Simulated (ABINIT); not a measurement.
Phonon bands calculation, with input and output: ZrC (part 1 of 3)

System: ZrC (Fm-3m, 2 atoms in the cell).
Method: Kohn-Sham DFT of a periodic cell, LDA, PseudoDojo NC SR LDA v0.4.1 standard, no spin polarisation (ABINIT 10.8.3).

The structure derives from an entry of the Crystallography Open Database.

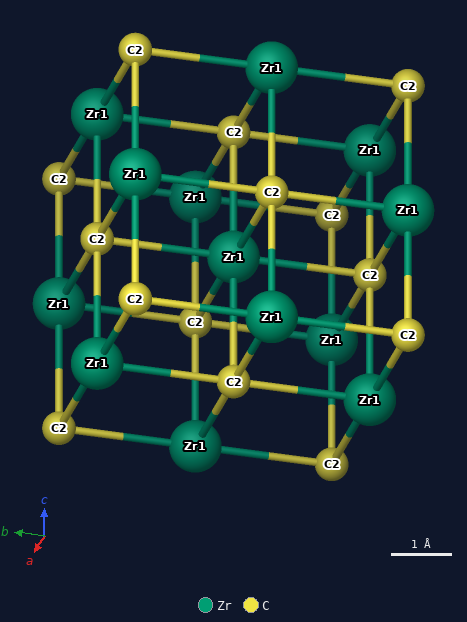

**Figure 1.** The input geometry (ball-and-stick view of the cell 4 times as large as that of the calculation, set on its symmetry axes, seen at an oblique angle; atoms are numbered from 1 in the order of the input). An atom can appear more than once, as a periodic image.

**Results in brief**

```csv
quantity,value
outcome,converged
space group (tolerance 0.01 Å),Fm-3m (225)
electrons treated,16
free energy,−1545.0958 eV
Fermi energy,10.831 eV
pressure,−13.42 GPa
largest force (length of the vector),under 0.001 eV/Å
hardware,"4 threads of Intel Xeon (Sapphire Rapids), 192 GiB of memory available, shared host"
wall time,2.6 min (CPU time 10 min)
peak memory,0.56 GiB
```

**Remarks**

Further notes kept with the run: chneut/=0 not allowed with q/=0 => chneut reset to 0 locally; asr/=0 not allowed with q/=0 => asr reset to 0 locally. Points of doubt noted for this run: cutoff too low for stress; k mesh coarse for metal response. The k-point mesh is coarse for a cell of this size, so the results may not be converged.

**Input**
```
ndtset 4

pp_dirpath "./"
pseudos "Zr.upf, C.upf"

acell 3.344615075 3.344615075 3.344615075 Angstrom
rprim
     0.0000000000     0.7071067812     0.7071067812
     0.7071067812     0.0000000000     0.7071067812
     0.7071067812     0.7071067812     0.0000000000
ntypat 2
znucl 40 6
natom 2
typat 1 2
xred
            1/2            1/2            1/2
            0.0            0.0            0.0

ecut 31.0

ngkpt 4 4 4
nshiftk 4
shiftk
     0.5000000000     0.5000000000     0.5000000000
     0.5000000000     0.0000000000     0.0000000000
     0.0000000000     0.5000000000     0.0000000000
     0.0000000000     0.0000000000     0.5000000000

ixc 7

nband 16
occopt 3
tsmear 0.05 eV

nstep 80

prteig 0
prtebands 0
prtwf 0
prtden 0
prtpot 0

kptopt1 1
tolvrs1 1.0e-15
prtwf1 1
tolwfr1 1.0e-14
nbdbuf1 4
nline1 6

rfphon2 1
rfatpol2 1 2
rfdir2 1 1 1
getwfk2 1
kptopt2 2
nqpt2 1
qpt2 0.0 0.0 0.0
tolvrs2 1.0e-9

rfphon3 1
rfatpol3 1 2
rfdir3 1 1 1
getwfk3 1
kptopt3 3
nqpt3 1
qpt3 1/2 0.0 0.0
tolvrs3 1.0e-9

rfphon4 1
rfatpol4 1 2
rfdir4 1 1 1
getwfk4 1
kptopt4 3
nqpt4 1
qpt4 1/2 1/2 0.0
tolvrs4 1.0e-9
```

**File mrgddb.in**
```
merged_DDB
ZrC
4
runo_DS1_DDB
runo_DS2_DDB
runo_DS3_DDB
runo_DS4_DDB
```

**File anaddb.abi**
```
ddb_filepath "merged_DDB"
output_file "anaddb.abo"
outdata_prefix "ana"
asr 2
chneut 0
dipdip 0
dieflag 0
enunit 0
ifcflag 1
brav 1
ngqpt 2 2 2
nqshft 1
q1shft 0.0 0.0 0.0
nqpath 10
ndivsm 6
qpath
     0.0000000000     0.0000000000     0.0000000000
     0.5000000000     0.0000000000     0.5000000000
     0.5000000000     0.2500000000     0.7500000000
     0.3750000000     0.3750000000     0.7500000000
     0.0000000000     0.0000000000     0.0000000000
     0.5000000000     0.5000000000     0.5000000000
     0.6250000000     0.2500000000     0.6250000000
     0.5000000000     0.2500000000     0.7500000000
     0.5000000000     0.5000000000     0.5000000000
     0.3750000000     0.3750000000     0.7500000000
prtdos 2
ng2qpt 20 20 20
dosdeltae 2.0e-5
```

Command:
```bash
mpirun --bind-to none -np 4 abinit run.abi > log 2>&1
mrgddb < mrgddb.in > mrgddb.log 2>&1
anaddb anaddb.abi > anaddb.log 2>&1
```

**Output**
```
.Version 10.8.3 of ABINIT
 DATASET    1 : space group Fm -3 m (#225); Bravais cF (face-center cubic)
================================================================================
 Values of the parameters that define the memory need for DATASET  1.
     intxc =       0    ionmov =       0      iscf =       7    lmnmax =       6
     lnmax =       6     mgfft =      32  mpssoang =       3    mqgrid =    3001
     natom =       2  nloc_mem =       1    nspden =       1   nspinor =       1
    nsppol =       1      nsym =      48    n1xccc =    2501    ntypat =       2
    occopt =       3   xclevel =       1
       mpw =        1479          nfft =       32768          nkpt =          10
================================================================================
================================================================================

 DATASET    2 : space group Fm -3 m (#225); Bravais cF (face-center cubic)
================================================================================
 Values of the parameters that define the memory need for DATASET  2 (RF).
     intxc =       0      iscf =       7    lmnmax =       6     lnmax =       6
     mgfft =      32  mpssoang =       3    mqgrid =    3001     natom =       2
  nloc_mem =       1    nspden =       1   nspinor =       1    nsppol =       1
      nsym =      48    n1xccc =    2501    ntypat =       2    occopt =       3
   xclevel =       1
      nfft =       32768          nkpt =         128
================================================================================
================================================================================

 DATASET    3 : space group Fm -3 m (#225); Bravais cF (face-center cubic)
================================================================================
 Values of the parameters that define the memory need for DATASET  3 (RF).
     intxc =       0      iscf =       7    lmnmax =       6     lnmax =       6
     mgfft =      32  mpssoang =       3    mqgrid =    3001     natom =       2
  nloc_mem =       1    nspden =       1   nspinor =       1    nsppol =       1
      nsym =      48    n1xccc =    2501    ntypat =       2    occopt =       3
   xclevel =       1
      nfft =       32768          nkpt =         256
================================================================================
================================================================================

 DATASET    4 : space group Fm -3 m (#225); Bravais cF (face-center cubic)
================================================================================
 Values of the parameters that define the memory need for DATASET  4 (RF).
     intxc =       0      iscf =       7    lmnmax =       6     lnmax =       6
     mgfft =      32  mpssoang =       3    mqgrid =    3001     natom =       2
  nloc_mem =       1    nspden =       1   nspinor =       1    nsppol =       1
      nsym =      48    n1xccc =    2501    ntypat =       2    occopt =       3
   xclevel =       1
      nfft =       32768          nkpt =         256
================================================================================
================================================================================

--------------------------------------------------------------------------------
------------- Echo of variables that govern the present computation ------------
--------------------------------------------------------------------------------
 -outvars: echo values of preprocessed input variables --------
            acell      6.3204064883E+00  6.3204064883E+00  6.3204064883E+00 Bohr
              amu      9.12240000E+01  1.20110000E+01
             ecut      3.10000000E+01 Hartree
           getwfk1          0
           getwfk2          1
           getwfk3          1
           getwfk4          1
              ixc           7
           jdtset        1    2    3    4
                       outvar_i_n : Printing only first  50 k-points.
           kptopt1          1
           kptopt2          2
           kptopt3          3
           kptopt4          3
         kptrlatt        4   -4    4     -4    4    4     -4   -4    4
          kptrlen      3.57536183E+01
            natom           2
            nband1         16
            nband2         16
            nband3         16
            nband4         16
           nbdbuf1          4
           nbdbuf2          2
           nbdbuf3          2
           nbdbuf4          2
           ndtset           4
            ngfft          32      32      32
             nkpt1         10
             nkpt2        128
             nkpt3        256
             nkpt4        256
            nline1          6
            nline2          4
            nline3          4
            nline4          4
             nqpt1          0
             nqpt2          1
             nqpt3          1
             nqpt4          1
            nstep          80
             nsym          48
           ntypat           2
                       prtocc : prtvol=0, do not print more k-points.
                       prtocc : prtvol=0, do not print more k-points.
                       prtocc : prtvol=0, do not print more k-points.
           occopt           3
        optdriver1          0
        optdriver2          1
        optdriver3          1
        optdriver4          1
           prtden           0
        prtebands           0
           prteig           0
            prtwf1          1
            prtwf2          0
            prtwf3          0
            prtwf4          0
              qpt1     0.00000000E+00  0.00000000E+00  0.00000000E+00
              qpt2     0.00000000E+00  0.00000000E+00  0.00000000E+00
              qpt3     5.00000000E-01  0.00000000E+00  0.00000000E+00
              qpt4     5.00000000E-01  5.00000000E-01  0.00000000E+00
           rfphon1          0
           rfphon2          1
           rfphon3          1
           rfphon4          1
            rprim      0.0000000000E+00  7.0710678120E-01  7.0710678120E-01
                       7.0710678120E-01  0.0000000000E+00  7.0710678120E-01
                       7.0710678120E-01  7.0710678120E-01  0.0000000000E+00
           shiftk      5.00000000E-01  5.00000000E-01  5.00000000E-01
          spgroup         225
           tolvrs1     1.00000000E-15
           tolvrs2     1.00000000E-09
           tolvrs3     1.00000000E-09
           tolvrs4     1.00000000E-09
           tolwfr1     1.00000000E-14
           tolwfr2     0.00000000E+00
           tolwfr3     0.00000000E+00
           tolwfr4     0.00000000E+00
           tsmear      1.83746611E-03 Hartree
            typat      1  2
                       outvars : Printing only first  50 k-points.
           xangst      2.3650000000E+00  2.3650000000E+00  2.3650000000E+00
                       0.0000000000E+00  0.0000000000E+00  0.0000000000E+00
            xcart      4.4692022878E+00  4.4692022878E+00  4.4692022878E+00
                       0.0000000000E+00  0.0000000000E+00  0.0000000000E+00
             xred      5.0000000000E-01  5.0000000000E-01  5.0000000000E-01
                       0.0000000000E+00  0.0000000000E+00  0.0000000000E+00
            znucl       40.00000    6.00000

================================================================================

 chkinp: Checking input parameters for consistency, jdtset=   1.

 chkinp: Checking input parameters for consistency, jdtset=   2.

 chkinp: Checking input parameters for consistency, jdtset=   3.

 chkinp: Checking input parameters for consistency, jdtset=   4.

================================================================================
== DATASET  1 ==================================================================

--- !DatasetInfo
iteration_state: {dtset: 1, }
dimensions: {natom: 2, nkpt: 10, mband: 16, nsppol: 1, nspinor: 1, nspden: 1, mpw: 1479, }
cutoff_energies: {ecut:  31.0, pawecutdg:  -1.0, }
electrons: {nelect:   1.60000000E+01, charge:   0.00000000E+00, occopt:   3.00000000E+00, tsmear:   1.83746611E-03, }
meta: {optdriver: 0, ionmov: 0, optcell: 0, iscf: 7, paral_kgb: 0, }
...

 Exchange-correlation functional for the present dataset will be:
  LDA: Perdew-Wang 92 LSD fit to Ceperley-Alder data - ixc=7
  J.P.Perdew and Y.Wang, PRB 45, 13244 (1992)

 Real(R)+Recip(G) space primitive vectors, cartesian coordinates (Bohr,Bohr^-1):
 R(1)=  0.0000000  4.4692023  4.4692023  G(1)= -0.1118768  0.1118768  0.1118768
 R(2)=  4.4692023  0.0000000  4.4692023  G(2)=  0.1118768 -0.1118768  0.1118768
 R(3)=  4.4692023  4.4692023  0.0000000  G(3)=  0.1118768  0.1118768 -0.1118768
 Unit cell volume ucvol=  1.7853363E+02 bohr^3
 Angles (23,13,12)=  6.00000000E+01  6.00000000E+01  6.00000000E+01 degrees

 getcut: wavevector=  0.0000  0.0000  0.0000  ngfft=  32  32  32
         ecut(hartree)=     31.000   => boxcut(ratio)=   2.02004

--- Pseudopotential description ------------------------------------------------
- pspini: atom type   1  psp file is ./Zr.upf
  40.00000  12.00000  180309                  znucl, zion, pspdat
12 -1012 2 -1 1584                            pspcod,pspxc,lmax,lloc,mmax
     nproj     2     2     2

- pspini: atom type   2  psp file is ./C.upf
   6.00000   4.00000  180309                  znucl, zion, pspdat
12 -1012 1 -1 1234                            pspcod,pspxc,lmax,lloc,mmax
     nproj     2     2     0

   3.71618947E+02                                ecore*ucvol(ha*bohr**3)
--------------------------------------------------------------------------------

================================================================================

--- !BeginCycle
iteration_state: {dtset: 1, }
solver: {iscf: 7, nstep: 80, nline: 6, wfoptalg: 0, }
tolerances: {tolwfr: 1.00E-14, tolvrs: 1.00E-15, }
...

     iter   Etot(hartree)      deltaE(h)  residm     vres2
 ETOT  1  -56.571178333129    -5.657E+01 3.468E-02 6.562E+02
 ETOT  2  -56.438600236953     1.326E-01 6.286E-05 1.198E+03
 ETOT  3  -56.780933126334    -3.423E-01 4.523E-03 5.990E-01
 ETOT  4  -56.781136608526    -2.035E-04 5.382E-06 2.859E-01
 ETOT  5  -56.781125639439     1.097E-05 8.946E-06 2.906E-01
 ETOT  6  -56.781211776443    -8.614E-05 7.505E-07 3.392E-02
 ETOT  7  -56.781222942599    -1.117E-05 1.676E-07 7.935E-04
 ETOT  8  -56.781223204293    -2.617E-07 4.123E-09 9.876E-06
 ETOT  9  -56.781223207614    -3.321E-09 6.443E-11 1.806E-08
 ETOT 10  -56.781223207622    -7.610E-12 1.141E-13 5.627E-11
 ETOT 11  -56.781223207621     3.411E-13 9.965E-15 1.940E-12
 ETOT 12  -56.781223207622    -9.877E-13 7.378E-15 5.934E-13
 ETOT 13  -56.781223207620     2.032E-12 7.626E-15 7.107E-15
 ETOT 14  -56.781223207621    -6.466E-13 7.669E-15 8.310E-16

 At SCF step   14  max residual=  7.67E-15 < tolwfr=  1.00E-14 AND vres2   =  8.31E-16 < tolvrs=  1.00E-15 =>converged.

 Cartesian components of stress tensor (hartree/bohr^3)
  sigma(1 1)=  4.56056801E-04  sigma(3 2)=  0.00000000E+00
  sigma(2 2)=  4.56056801E-04  sigma(3 1)=  0.00000000E+00
  sigma(3 3)=  4.56056801E-04  sigma(2 1)=  0.00000000E+00
```
